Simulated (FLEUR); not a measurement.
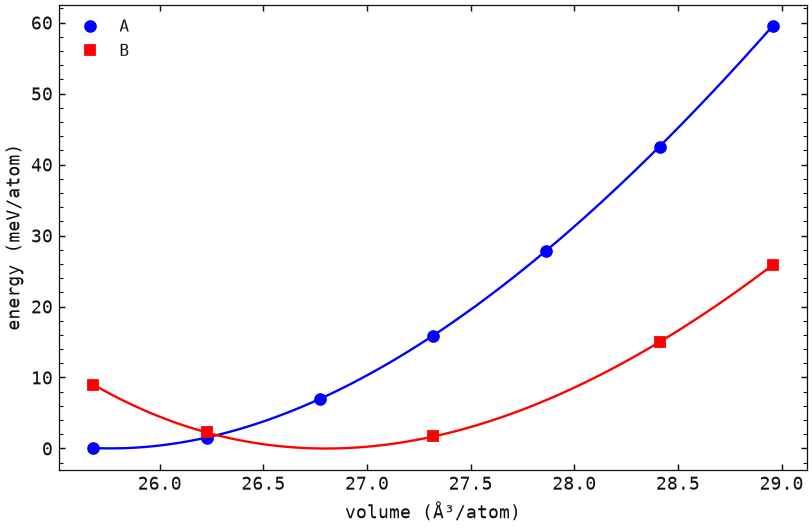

The figure compares two calculations of the energy against volume, each curve from its own zero. The first is for InSb₃, space group Fm-3m (No. 225).

The cell holds 4 atoms.

Computed with FLEUR MaX-R8.1 (later development tree): all-electron LAPW DFT, no spin polarisation; energies at scaled volumes of the given cell, shape and fractions fixed, counted from the fit's minimum, third-order Birch-Murnaghan fit. Level: PBEsol.

- k mesh: 6×6×6
- occupations: Fermi–Dirac
- smearing width: 0.05 eV
- potentials: all electron
- program settings: basis FLAPW, kmax 4.1 1/bohr

In the second, the level changes from PBEsol to r2SCAN.

Q: Which of A and B is the second calculation, and what did the change do?

A: B. The equilibrium volume rises from 25.76 to 26.80 Å³/atom (+4.0 %) and the bulk modulus falls from 61.1 to 56.2 GPa (−8.0 %).

For PBEsol, limits of the calculation: the fit and the printed pressures don't fully agree, or the minimum lies near the end of the range.

V0 and the bulk modulus come from third-order Birch–Murnaghan fits.
